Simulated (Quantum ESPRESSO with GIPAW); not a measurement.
# SnF₄: crystal structure

SnF₄ (space group I4/mmm, No. 139), a = 4.098 Å and c = 7.839 Å. The picture shows the structure after relaxing cell and atoms with PBEsol in Quantum ESPRESSO with GIPAW.

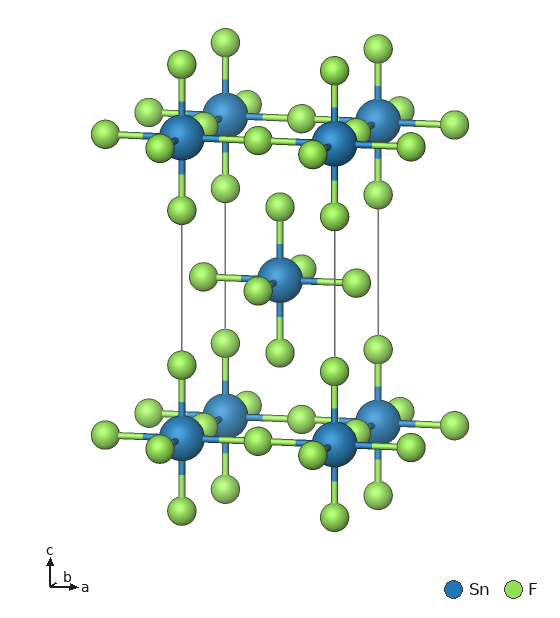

Atoms beyond the cell are drawn where they complete the neighbours of those inside.

Around each Sn lie six F, at the corners of a distorted octahedron, two at 1.90 Å and four at 2.05 Å. The SnF₆ octahedra share corners with one another. The bonds drawn link the atoms into layers; none run from one layer to the next.

The conventional cell holds 2 formula units in 131.6 Å³, which makes a density of 4.91 g/cm³.

Run time: 3.2 min on 4 MPI ranks of Intel Xeon at 2.70GHz, shared host (Quantum ESPRESSO's pw.x, cell relaxation, PBEsol, SnF4, 5 atoms, k-mesh 5×5×5, cutoff 55 Ry).

[This study's Quantum ESPRESSO runs used a patched development version (8.0dev).]
